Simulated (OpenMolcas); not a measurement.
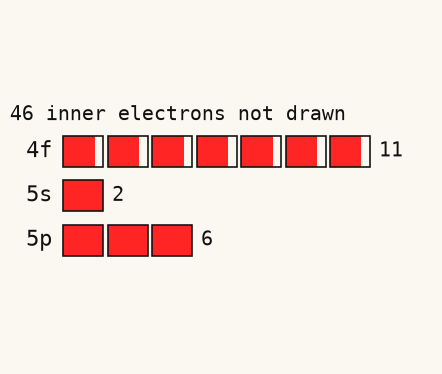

The outer shells of the leading configuration of the lowest level: a box for each of the 2l + 1 orbitals, shaded by the share of the shell that is filled, with the electron count at the right.

# Multiconfigurational calculation: Er³⁺ (part 1 of 2)

Er³⁺, among 6 point charges of −0.5 e at 2.36 Å, octahedron (Oh), whose field is part of the energies. Computed at this level: state-averaged CASSCF, active space 11 electrons in the shell 4f, basis ANO-RCC-VDZP, DKH2 scalar Hamiltonian, spin-orbit coupling by RASSI with atomic mean-field integrals (OpenMolcas).

## Key numbers

- outcome: converged
- energy of the lowest spin-free term: −13074.96497 hartree
- energy of the lowest spin-orbit level: −13075.00199 hartree
- largest spread among components of a term: 0.0 cm⁻¹
- hardware: 1 thread of Intel Xeon @ 2.90GHz (Ice Lake), 192 GiB of memory available, shared host
- wall time: 34 s

## Notes

Without dynamic correlation the splittings between terms come out too large, often by 20 to 50 %. Limits: high states of lower spin left out of the spin-orbit mixing; point charges have no covalency; spin-free states above about 47,000 cm⁻¹ are left out of the spin-orbit step.

## The input
```
&GATEWAY
Coord
1

Er 0.0 0.0 0.0
Basis=ANO-RCC-VDZP
Group=XYZ
NoMove
AngMom=0.0 0.0 0.0
AMFI
XField
3 Angstrom 0
2.360000 0.000000 0.000000 -0.500000
0.000000 2.360000 0.000000 -0.500000
0.000000 0.000000 2.360000 -0.500000
&SEWARD
&RASSCF
FileOrb=start.orb
Symmetry=2
Spin=4
nActEl=11 0 0
Inactive=15 12
Ras2=0 7
CIRoot=35 35 1
SDav=35
CIMx=300
Iter=120 100
PrWF=0.3
OrbListing=Nothing
MaxOrb=0
>>> COPY $Project.JobIph JOB001
&RASSCF
FileOrb=start.orb
Symmetry=2
Spin=2
nActEl=11 0 0
Inactive=15 12
Ras2=0 7
CIRoot=112 112 1
SDav=112
CIMx=300
Iter=120 100
PrWF=0.3
OrbListing=Nothing
MaxOrb=0
CIOnly
>>> COPY $Project.JobIph JOB002
&RASSI
NrOfJobIphs=2 30 73
1 2 3 4 5 6 7 8 9 10 11 12 13 14 15 16 17 18 19 20 21 22 23 24 25 26 27
28 29 30
1 2 3 4 5 6 7 8 9 10 11 12 13 14 15 16 17 18 19 20 21 22 23 24 25 26 27
28 29 30 31 32 33 34 35 36 37 38 39 40 41 42 43 44 45 46 47 48 49 50 51
52 53 54 55 56 57 58 59 60 61 62 63 64 65 66 67 68 69 70 71 72 73
IphNames
JOB001
JOB002
EJob
SpinOrbit
DIPRint=1.0
SOCoupling=1000.0
Subsets=2
Property=9
'ANGMOM' 1 'ANGMOM' 2 'ANGMOM' 3 'MLTPL  1' 1 'MLTPL  1' 2 'MLTPL  1' 3
'AMFI' 1 'AMFI' 2 'AMFI' 3
SOProperty=3
'ANGMOM' 1 'ANGMOM' 2 'ANGMOM' 3
```

The file start.orb holds starting orbitals from an earlier step. A driver script formed the levels outside the program, from RASSI's spin-orbit matrix and the active-space energies, averaged over the components of each term or state.

Run as:
```bash
OMP_NUM_THREADS=1 MOLCAS_MEM=2252 MOLCAS_PROJECT=a pymolcas a.inp > a.log  # once for each step of the input, in one work folder
```

## Output (extracts)
```
--- SEWARD ---
Basis set label: ER.ANO-RCC...7S6P4D2F1G.

      Electronic valence basis set:
      ------------------
      Associated Effective Charge  68.000000 au
      Associated Actual Charge     68.000000 au
      Nuclear Model: Point charge

      Shell  nPrim  nBasis  Cartesian Spherical Contaminant
         s      25       7        X
         p      22       6        X
         d      15       4                 X
         f      11       2                 X
         g       4       1                 X
                  Relativistic Douglas-Kroll-Hess integrals:
                    - DKH order of Hamiltonian: 2
                    - DKH order of Properties : 0
                  Atomic mean-field integrals
--- RASSCF ---
Wave function specifications:
      -----------------------------

      Number of closed shell electrons          54
      Number of electrons in active shells      11
      Max number of holes in RAS1 space          0
      Max nr of electrons in RAS3 space          0
      Number of inactive orbitals               27
      Number of active orbitals                  7
      Number of secondary orbitals              34
      Spin quantum number                      1.5
      State symmetry                             2
Orbital specifications:
      -----------------------

      Symmetry species                           1   2
                                                ag  au
      Frozen orbitals                            0   0
      Inactive orbitals                         15  12
      Active orbitals                            0   7
      RAS1 orbitals                              0   0
      RAS2 orbitals                              0   7
      RAS3 orbitals                              0   0
      Secondary orbitals                        21  13
      Deleted orbitals                           0   0
      Number of basis functions                 36  32
      Number of CSFs                            35
      Number of root(s) required                35
      Iter CI   SX   CI       RASSCF       Energy    max ROT     max BLB   max BLB  Level Ln srch  Step   QN
          iter iter root      energy       change     param      element    value   shift minimum  type update
 Nr of preliminary CI iterations:   1
      Total energies have been shifted. Add               -13000.00 au
        1   1    7    0   -74.73006752    0.00E+00  -6.56E-02   16  29 2  3.66E-01*  0.00   0.00    SX    NO
        2   1    8    0   -74.76267929   -3.26E-02*  7.28E-02   14  27 2 -3.65E-01*  0.00   0.00    SX    NO
        3   1    7    0   -74.74225874    2.04E-02* -7.34E-02   16  29 2  4.08E-01*  0.00   0.00    SX    NO
        4   1    8    0   -74.74871049   -6.45E-03*  7.56E-02   14  27 2 -3.80E-01*  0.00   0.00    SX    NO
        5   1    7    0   -74.72807616    2.06E-02* -4.10E-02   14  27 2  4.30E-01*  0.00   0.49    SX   YES
        6   1    6    0   -74.88149642   -1.53E-01* -2.44E-03   14  27 2 -2.29E-02*  0.00   0.94    QN   YES
        7   1    5    0   -74.88203838   -5.42E-04* -5.30E-04   14  27 2  5.26E-03*  0.00   0.85    QN   YES
        8   1    5    0   -74.88205975   -2.14E-05* -3.05E-05   14  27 2  1.57E-04*  0.00   1.02    QN   YES
        9   1    4    0   -74.88205981   -5.90E-08*  3.65E-06   10  23 2  2.13E-05   0.00   1.10    QN   YES
       10   1    3    0   -74.88205981   -6.29E-10   1.36E-07   15  16 1 -7.45E-07   0.00   1.01    QN   YES
      Convergence after 10 iterations
       11   1    3    0   -74.88205981   -9.09E-12   1.36E-07   15  16 1 -7.20E-08   0.00   1.01    QN   YES
      Natural orbitals and occupation numbers for root  1
      sym 2:   1.566398   1.793897   1.502303   1.502303   1.502303   1.566398   1.566398
      Natural orbitals and occupation numbers for root  2
      sym 2:   1.192759   1.925458   1.563434   1.391428   1.628744   1.480706   1.817471
      Natural orbitals and occupation numbers for root  3
      sym 2:   1.923292   1.563662   1.819784   1.399204   1.617526   1.488693   1.187839
::    RASSCF root number  1 Total energy: -13074.96496675
::    RASSCF root number  2 Total energy: -13074.96492169
::    RASSCF root number  3 Total energy: -13074.96492169
::    RASSCF root number  4 Total energy: -13074.96492169
::    RASSCF root number  5 Total energy: -13074.96489236
::    RASSCF root number  6 Total energy: -13074.96489236
::    RASSCF root number  7 Total energy: -13074.96489236
::    RASSCF root number  8 Total energy: -13074.96460928
::    RASSCF root number  9 Total energy: -13074.96460928
::    RASSCF root number 10 Total energy: -13074.96460327
::    RASSCF root number 11 Total energy: -13074.96460327
::    RASSCF root number 12 Total energy: -13074.96460327
::    RASSCF root number 13 Total energy: -13074.96459090
::    RASSCF root number 14 Total energy: -13074.88236626
::    RASSCF root number 15 Total energy: -13074.88213285
::    RASSCF root number 16 Total energy: -13074.88213285
::    RASSCF root number 17 Total energy: -13074.88213285
::    RASSCF root number 18 Total energy: -13074.88206468
::    RASSCF root number 19 Total energy: -13074.88188493
::    RASSCF root number 20 Total energy: -13074.88188493
::    RASSCF root number 21 Total energy: -13074.88188493
::    RASSCF root number 22 Total energy: -13074.83523503
::    RASSCF root number 23 Total energy: -13074.83499478
::    RASSCF root number 24 Total energy: -13074.83499478
::    RASSCF root number 25 Total energy: -13074.83499478
::    RASSCF root number 26 Total energy: -13074.83482033
::    RASSCF root number 27 Total energy: -13074.83482033
::    RASSCF root number 28 Total energy: -13074.83443189
::    RASSCF root number 29 Total energy: -13074.83443189
::    RASSCF root number 30 Total energy: -13074.83443189
--- RASSCF ---
Wave function specifications:
      -----------------------------

      Number of closed shell electrons          54
      Number of electrons in active shells      11
      Max number of holes in RAS1 space          0
      Max nr of electrons in RAS3 space          0
      Number of inactive orbitals               27
      Number of active orbitals                  7
      Number of secondary orbitals              34
      Spin quantum number                      0.5
      State symmetry                             2
Orbital specifications:
      -----------------------

      Symmetry species                           1   2
                                                ag  au
      Frozen orbitals                            0   0
      Inactive orbitals                         15  12
      Active orbitals                            0   7
      RAS1 orbitals                              0   0
      RAS2 orbitals                              0   7
      RAS3 orbitals                              0   0
      Secondary orbitals                        21  13
      Deleted orbitals                           0   0
      Number of basis functions                 36  32
      Number of CSFs                           112
      Number of root(s) required               112
      Iter CI   SX   CI       RASSCF       Energy    max ROT     max BLB   max BLB  Level Ln srch  Step   QN
          iter iter root      energy       change     param      element    value   shift minimum  type update
 Nr of preliminary CI iterations:   1
        1   1    0    0-13074.75715559    0.00E+00   0.00E+00   16  29 2 -1.14E-02*  0.00   0.00    SX    NO
      Natural orbitals and occupation numbers for root  1
      sym 2:   1.605818   1.561987   1.533157   1.559996   1.560510   1.606023   1.572509
      Natural orbitals and occupation numbers for root  2
      sym 2:   1.601075   1.559985   1.524719   1.554704   1.585490   1.583226   1.590801
      Natural orbitals and occupation numbers for root  3
      sym 2:   1.600985   1.524682   1.554739   1.559960   1.585616   1.583271   1.590747
::    RASSCF root number  1 Total energy: -13074.88353378
::    RASSCF root number  2 Total energy: -13074.88353378
::    RASSCF root number  3 Total energy: -13074.88353378
::    RASSCF root number  4 Total energy: -13074.88351353
::    RASSCF root number  5 Total energy: -13074.88351353
::    RASSCF root number  6 Total energy: -13074.88351353
::    RASSCF root number  7 Total energy: -13074.88348623
::    RASSCF root number  8 Total energy: -13074.88348623
::    RASSCF root number  9 Total energy: -13074.88347834
::    RASSCF root number 10 Total energy: -13074.88347834
::    RASSCF root number 11 Total energy: -13074.88347834
::    RASSCF root number 12 Total energy: -13074.85661565
::    RASSCF root number 13 Total energy: -13074.85658018
::    RASSCF root number 14 Total energy: -13074.85658018
::    RASSCF root number 15 Total energy: -13074.85658018
::    RASSCF root number 16 Total energy: -13074.85655721
::    RASSCF root number 17 Total energy: -13074.85655721
::    RASSCF root number 18 Total energy: -13074.85646742
::    RASSCF root number 19 Total energy: -13074.85646742
::    RASSCF root number 20 Total energy: -13074.85646742
::    RASSCF root number 21 Total energy: -13074.84231581
::    RASSCF root number 22 Total energy: -13074.84231581
::    RASSCF root number 23 Total energy: -13074.84231581
::    RASSCF root number 24 Total energy: -13074.84224382
::    RASSCF root number 25 Total energy: -13074.84224382
::    RASSCF root number 26 Total energy: -13074.84220017
::    RASSCF root number 27 Total energy: -13074.84220017
::    RASSCF root number 28 Total energy: -13074.84220017
::    RASSCF root number 29 Total energy: -13074.84212316
::    RASSCF root number 30 Total energy: -13074.84189071
```

(Continued in part 2.)
